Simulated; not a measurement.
# Cs2S (Pnma): the host for defect calculations

Aim: the runs on the perfect crystal Cs2S (Pnma) that a defect calculation needs first.

Program: an electronic-structure code. Level of theory: plane-wave PAW DFT, LDA; single point of the host's primitive cell on a dense mesh, in the first sound run; inputs show where later runs differ. Results are calculated unless marked as measured.

## 1. The structure

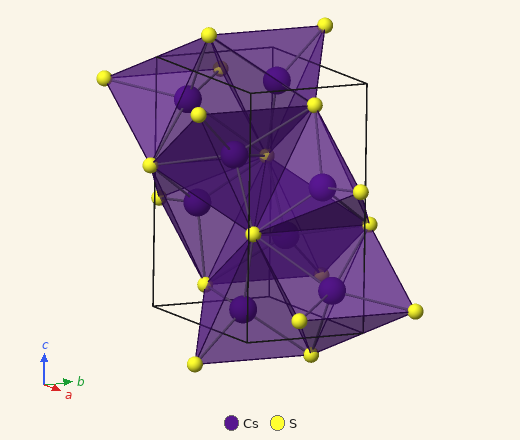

Start, viewed slightly off an axis; caesium purple, sulfur yellow. Some periodic images of atoms are drawn too.

## 2. Primitive cell on a dense mesh

A dense mesh gives the host's converged energy, against which the supercell's sampling is tested.

Contents of dense/input.yaml:

```yaml
crystal:
  lattice:
    - [8.2428209635, 0.0, 0.0]
    - [0.0, 5.1862888745, 0.0]
    - [0.0, 0.0, 10.1080325868]
  atoms:
    - { symbol: Cs, position: [0.4705477464, 0.75, 0.3248253601] }
    - { symbol: Cs, position: [0.5294522536, 0.25, 0.6751746399] }
    - { symbol: Cs, position: [0.9705477464, 0.75, 0.1751746399] }
    - { symbol: Cs, position: [0.0294522536, 0.25, 0.8248253601] }
    - { symbol: Cs, position: [0.3536154438, 0.75, 0.9276789093] }
    - { symbol: Cs, position: [0.6463845562, 0.25, 0.0723210907] }
    - { symbol: Cs, position: [0.8536154438, 0.75, 0.5723210907] }
    - { symbol: Cs, position: [0.1463845562, 0.25, 0.4276789093] }
    - { symbol: S, position: [0.2578892933, 0.75, 0.6123920438] }
    - { symbol: S, position: [0.7421107067, 0.25, 0.3876079562] }
    - { symbol: S, position: [0.7578892933, 0.75, 0.8876079562] }
    - { symbol: S, position: [0.2421107067, 0.25, 0.1123920438] }
basis:
  ecutwfc: 420
  xc_grid: 2
hamiltonian:
  xc: lda
kpoints:
  mp_grid: { grid: [4, 6, 3] }
scf:
  occupations: { method: fermi_dirac, width: 0.01 }
  max_iter: 80
```

On the command line:

```
dft run input.yaml --threads 4 --pin off --max-ram 15073MiB --backend cpu --events-out ev --progress --plain --runs-dir out
```

Numbers of over 12 decimals in the logs are rounded to 6 here.

Output:

```text
Engine: dft, aarch64-unknown-linux-gnu
Pseudopotentials: kind: paw
Pseudopotential: Cs, paw, valence charge 9, recommended cutoff 420 eV (normal), Cs.paw
Pseudopotential: S, paw, valence charge 6, recommended cutoff 420 eV (normal), S.paw
Functional definition: SPW92
  exchange = slater_x
  correlation = pw_c
Crystal: 12 atoms, lattice volume = 432.115 Å³
Basis set: ecut = 420 eV, 8471 PW (Γ), exchange–correlation on 120×72×144 points (8 copies of the dense FFT grid, shifted against one another)
Bands: 60, of which v1, the nominal top of the filled ones, is band 48 counted from 1 (47 counted from 0)
Symmetry: 8 space group operations
Space group: Pnma (ITA 62), of the structure as read, at distance tolerance 7.6e-5 Å
k-points: 24 of 72
Non-local potential: Cs, projectors of the file, l = 0: 3, l = 1: 2, l = 2: 2, l = 3: 2
Non-local potential: S, projectors of the file, l = 0: 2, l = 1: 2, l = 2: 2
PAW form: soft (Blöchl's): semilocal exchange-correlation on the pseudo side does not see the compensation charge
PAW frozen core: Cs, regenerated for the run's functional, and the local potential with it (the file was generated under x = pbe(κ = 0.804, μ = 0.219515), c = pbe(β = 0.066725))
PAW frozen core: S, regenerated for the run's functional, and the local potential with it (the file was generated under x = pbe(κ = 0.804, μ = 0.219515), c = pbe(β = 0.066725))
PAW one-centre angular grid: Cs, 194 points (default); XC on 64 Gauss nodes
PAW one-centre angular grid: S, 110 points (default); XC on 64 Gauss nodes
Initial density: superposition of atomic densities (neutral atoms: chi_scale 0, normalization atom), corrected by the library's trained network
Initial wavefunctions: pseudopotential atomic-orbital guess
Functional: x = slater, c = lda
SCF iter   1: F=—  HF=-47530.682561 eV  |F-HF|=—  |Δ(HF+E_count)|=         —  Δρ=4.75e-3  dr2=1.65e-1  ethr=1.77e-3  ⟨swp⟩=13.4  Hψ=8774  notcnv=0  defer=2
preconditioner: auto → Resta (q_TF=auto, 2.123 Å⁻¹)  ε∞=3.7  [insulator: Δε(μ)=2.165 eV  Ē_g=9.754 eV  σ=0.010 eV  W_gap=1.00  n_scr=72 (ndim 8)  ℏωp=16.0 eV  f_vac=0.000  D(μ)=0.00/eV (n_scr^D=0)  ε∞_Penn≈3.7]
SCF iter   2: F=—  HF=-47530.642905 eV  |F-HF|=—  |Δ(HF+E_count)|=   3.97e-2  Δρ=2.26e-3  dr2=1.88e-2  ethr=1.72e-4  ⟨swp⟩=2.6  Hψ=2891  notcnv=0  defer=121
SCF iter   3: F=—  HF=-47530.638780 eV  |F-HF|=—  |Δ(HF+E_count)|=   4.13e-3  Δρ=7.78e-4  dr2=3.07e-3  ethr=1.96e-5  ⟨swp⟩=2.0  Hψ=2248  notcnv=0  defer=61
automatic band count: iteration 3 solves 57 bands in place of 60: the levels show a gap, and the empty bands left out lie too high to hold charge; the band table lists the bands solved (type scf.n_extra_bands for more)
SCF iter   4: F=—  HF=-47530.638323 eV  |F-HF|=—  |Δ(HF+E_count)|=   4.57e-4  Δρ=1.07e-4  dr2=6.30e-5  ethr=3.20e-6  ⟨swp⟩=2.0  Hψ=1612  notcnv=0  defer=61
SCF iter   5: F=—  HF=-47530.638409 eV  |F-HF|=—  |Δ(HF+E_count)|=   8.60e-5  Δρ=2.15e-5  dr2=2.35e-6  ethr=6.56e-8  ⟨swp⟩=2.6  Hψ=2468  notcnv=0  defer=61
SCF iter   6: F=-47530.638411 eV  HF=-47530.638411 eV  |F-HF|=1.02e-8  |Δ(HF+E_count)|=   1.48e-6  Δρ=2.96e-6  dr2=5.29e-8  ethr=4.50e-10  ⟨swp⟩=2.1  Hψ=2620  notcnv=0
SCF 1 converged in 6 iterations: F = -47530.638411 eV  dr2 = 5.29e-8
  greatest PAW one-centre occupation: 0.929 electrons in one spin orbital (limit 2), on the Cs atom at site 7 (counted from 0), in its partial waves of l = 0
SCF converged after 6 iterations
Free energy (F): -47530.638411 eV
Harris-Foulkes:  -47530.638411 eV  (|F-HF|=1.02e-8)
Internal energy: -47530.638411 eV  (E = F + TS)
E sigma→0 (E₀):  -47530.638411 eV
Fermi energy:    6.880783 eV
--- Per-component energies (eV) ---
  E_band       = -271.253277
  E_kinetic    = 1580.868909
  E_local      = -1995.109760  (includes V_loc(G=0)·N_el)
  E_nonlocal   = 378.766440
  E_hartree    = 674.611534
  E_xc         = -1777.850654
  E_vxc        = -1377.541674  (∫ρ·V_xc dr)
  E_paw        = -41498.618026  (= ΣΔE_a)
  E_vpaw       = -207.462287  (= ΣTr[D̂ρ^β])
  E_aug_tail   = -0.000004  (compensation charges beyond the density's cutoff)
  E_ewald      = -4896.084089
  E_core_change = 2.777240  (= ΣΔE_core)
  E_smearing   = -0.000000  (= −TS)
  E_closure    = -0.000000  (closes the sum)
  Σ components = -47530.638411   (vs F -47530.638411, Δ=0.00e0)
```

It took 7.8 s on 4 threads of Arm Neoverse V1, shared host; peak memory 1.2 GiB; 30 s of CPU time.

The column dr2 measures how far the density is from self-consistency, as an energy; F and HF (Harris–Foulkes) agree once it is small.

## 3. Self-consistent run

This step: plane-wave PAW DFT, LDA; single point of the defect-free supercell, a test of its k-points.

System of this step: Cs2S (Pnma). The cell holds 96 atoms: 64 Cs and 32 S. Cell: a = 16.486 Å, b = 13.249 Å, c = 20.216 Å, α = 90.0°, β = 90.0°, γ = 51.5°.

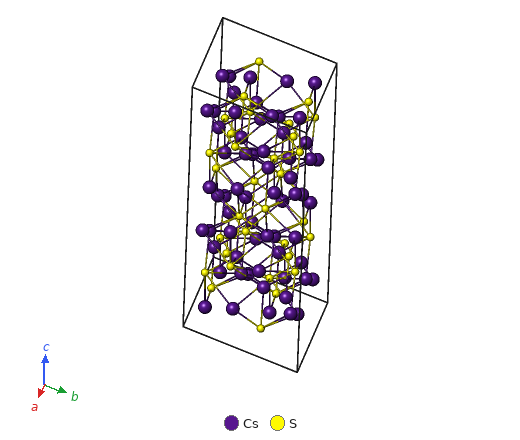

The cell of this step (caesium purple, sulfur yellow).

Contents of pristine.sampling/input.yaml:

```yaml
crystal:
  lattice:
    - [16.485641927, 0.0, 0.0]
    - [8.2428209635, 10.3725777489, 0.0]
    - [0.0, 0.0, 20.2160651735]
  atoms:
    - { symbol: Cs, position: [0.0477738732, 0.375, 0.16241268] }
    - { symbol: Cs, position: [0.2977738732, 0.875, 0.16241268] }
    - { symbol: Cs, position: [0.2022261268, 0.125, 0.33758732] }
    - { symbol: Cs, position: [0.4522261268, 0.625, 0.33758732] }
    - { symbol: Cs, position: [0.0477738732, 0.875, 0.08758732] }
    - { symbol: Cs, position: [0.2977738732, 0.375, 0.08758732] }
    - { symbol: Cs, position: [0.2022261268, 0.625, 0.41241268] }
    - { symbol: Cs, position: [0.4522261268, 0.125, 0.41241268] }
    - { symbol: Cs, position: [0.2393077219, 0.875, 0.4638394546] }
    - { symbol: Cs, position: [0.4893077219, 0.375, 0.4638394546] }
    - { symbol: Cs, position: [0.0106922781, 0.625, 0.0361605453] }
    - { symbol: Cs, position: [0.2606922781, 0.125, 0.0361605453] }
    - { symbol: Cs, position: [0.2393077219, 0.375, 0.2861605454] }
    - { symbol: Cs, position: [0.4893077219, 0.875, 0.2861605454] }
    - { symbol: Cs, position: [0.0106922781, 0.125, 0.2138394546] }
    - { symbol: Cs, position: [0.2606922781, 0.625, 0.2138394546] }
    - { symbol: S, position: [0.1914446466, 0.875, 0.3061960219] }
    - { symbol: S, position: [0.4414446466, 0.375, 0.3061960219] }
    - { symbol: S, position: [0.0585553534, 0.625, 0.1938039781] }
    - { symbol: S, position: [0.3085553534, 0.125, 0.1938039781] }
    - { symbol: S, position: [0.1914446466, 0.375, 0.4438039781] }
    - { symbol: S, position: [0.4414446466, 0.875, 0.4438039781] }
    - { symbol: S, position: [0.0585553534, 0.125, 0.0561960219] }
    - { symbol: S, position: [0.3085553534, 0.625, 0.0561960219] }
    - { symbol: Cs, position: [0.0477738732, 0.375, 0.66241268] }
    - { symbol: Cs, position: [0.2977738732, 0.875, 0.66241268] }
    - { symbol: Cs, position: [0.2022261268, 0.125, 0.83758732] }
    - { symbol: Cs, position: [0.4522261268, 0.625, 0.83758732] }
    - { symbol: Cs, position: [0.0477738732, 0.875, 0.58758732] }
    - { symbol: Cs, position: [0.2977738732, 0.375, 0.58758732] }
[... 60 atom lines left out ...]
    - { symbol: S, position: [0.5585553533, 0.625, 0.6938039781] }
    - { symbol: S, position: [0.8085553534, 0.125, 0.6938039781] }
    - { symbol: S, position: [0.6914446466, 0.375, 0.9438039781] }
    - { symbol: S, position: [0.9414446466, 0.875, 0.9438039781] }
    - { symbol: S, position: [0.5585553533, 0.125, 0.5561960219] }
    - { symbol: S, position: [0.8085553534, 0.625, 0.5561960219] }
basis:
  ecutwfc: 420
  xc_grid: 2
hamiltonian:
  xc: lda
kpoints:
  mp_grid: { grid: [1, 1, 1] }
scf:
  occupations: { method: fermi_dirac, width: 0.01 }
  max_iter: 80
```

Output:

```text
[...]
Crystal: 96 atoms, lattice volume = 3456.919 Å³
Basis set: ecut = 420 eV, 67587 PW (Γ), exchange–correlation on 240×180×288 points (8 copies of the dense FFT grid, shifted against one another)
Bands: 480, of which v1, the nominal top of the filled ones, is band 384 counted from 1 (383 counted from 0)
Symmetry: 64 space group operations
[...]
k-points: 1
[...]
SCF iter   1: F=—  HF=-380244.853546 eV  |F-HF|=—  |Δ(HF+E_count)|=         —  Δρ=4.61e-3  dr2=1.19e0  ethr=1.77e-3  ⟨swp⟩=11.0  Hψ=2866  notcnv=0  defer=31
[...]
SCF iter   6: F=-380244.531264 eV  HF=-380244.531264 eV  |F-HF|=7.39e-9  |Δ(HF+E_count)|=   9.37e-6  Δρ=3.23e-6  dr2=4.89e-7  ethr=1.30e-10  ⟨swp⟩=1.0  Hψ=1221  notcnv=0
SCF 1 converged in 6 iterations: F = -380244.531264 eV  dr2 = 4.89e-7
[...]
SCF converged after 6 iterations
Free energy (F): -380244.531264 eV
[...]
Internal energy: -380244.531264 eV  (E = F + TS)
E sigma→0 (E₀):  -380244.531264 eV
Fermi energy:    6.885894 eV
[...]
```

Elapsed: 42 s, on 4 threads; peak memory 4.1 GiB.

This step gave:

```yaml
energy_over_dense_mesh: 0.006000 eV/atom
```

[end of part 1 of 3]

[Logs are printed without paths, hosts, clocks, repeated set-up lines and the standing remarks that a program may print on its own settings, such as how far it seeks lower states.]

[Hosts, paths, dates, database ids (printed as entryN), source tags and the programs' standing remarks are cut or masked in the printed files.]

[Runs of the host that timed out are not shown.]

[For some hosts the program warned that the k-mesh of the response run may be too coarse for force constants and the static dielectric constant; such warnings are not always shown.]

[The program warned that the k-mesh of a response run behind this text may be too coarse: force constants, and the static dielectric constant and all else formed from them, are not shown converged.]
